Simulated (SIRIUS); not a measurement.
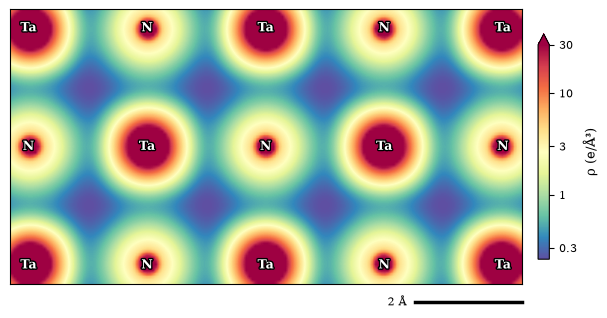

TaN. Electron density on the (100) plane of the conventional cell.

Space group Fm-3m; a structure from a database of computed crystals, not necessarily the ambient phase.

The calculation used Kohn-Sham DFT of a periodic cell, PBE, all-electron FP-LAPW in SIRIUS.

Input

```
{
  "control": {
    "processing_unit": "cpu",
    "std_evp_solver_name": "lapack",
    "gen_evp_solver_name": "lapack",
    "verbosity": 2,
    "print_forces": true,
    "ortho_rf": true,
    "use_second_variation": true,
    "rmt_max": 3.0,
    "num_bands_to_print": 24,
    "save_wf": true
  },
  "parameters": {
    "electronic_structure_method": "full_potential_lapwlo",
    "xc_functionals": ["XC_GGA_X_PBE", "XC_GGA_C_PBE"],
    "core_relativity": "dirac",
    "valence_relativity": "koelling_harmon",
    "num_fv_states": 25,
    "smearing": "fermi_dirac",
    "smearing_width": 0.0018374661,
    "pw_cutoff": 24,
    "gk_cutoff": 4.55,
    "lmax_apw": 13,
    "lmax_rho": 8,
    "lmax_pot": 8,
    "num_mag_dims": 0,
    "auto_rmt": 0,
    "ngridk": [10, 10, 10],
    "shiftk": [0, 0, 0],
    "num_dft_iter": 80,
    "energy_tol": 1e-07,
    "density_tol": 1e-05,
    "use_symmetry": true
  },
  "settings": {"tol_ne": 1e-10},
  "iterative_solver": {"type": "exact"},
  "mixer": {"type": "anderson", "beta": 0.5, "max_history": 8},
  "unit_cell": {
    "lattice_vectors": [[0.0, 4.1787948431, 4.1787948431], [4.1787948431, 0.0, 4.1787948431], [4.1787948431, 4.1787948431, 0.0]],
    "atom_types": ["N", "Ta"],
    "atom_files": {"N": "N.json", "Ta": "Ta.json"},
    "atoms": {"N": [[0.0, 0.0, 0.0]], "Ta": [[0.5, 0.5, 0.5]]}
  }
}
```

Run with:

```sh
OMP_NUM_THREADS=1 sirius.scf --input=sirius_start.json --output=start.json
OMP_NUM_THREADS=1 sirius.scf --input=sirius.json --output=output.json --task=1
OMP_NUM_THREADS=1 sirius.scf --input=sirius_bands.json --output=bands_out.json --task=2
```

Below, planes, directions and counts refer to the conventional cell (a = 4.42 Å, b = 4.42 Å, c = 4.42 Å, α = 90.00°, β = 90.00°, γ = 90.00°).

Q: Describe what can be read from this map.

A: Atoms in the plane: Ta and N. Ta–N (2.21 Å): ρ at the midpoint is about 0.54 e/Å³. Ta–Ta (3.13 Å): ρ at the midpoint is about 0.23 e/Å³. Between the atoms the lowest density in this plane is 0.23 e/Å³.

Cost: a run of the PBE band structure behind this (2 atoms in its input) took 2.1 min of wall time on one thread of Arm Neoverse V1. The host was shared with other jobs, which can slow a run.
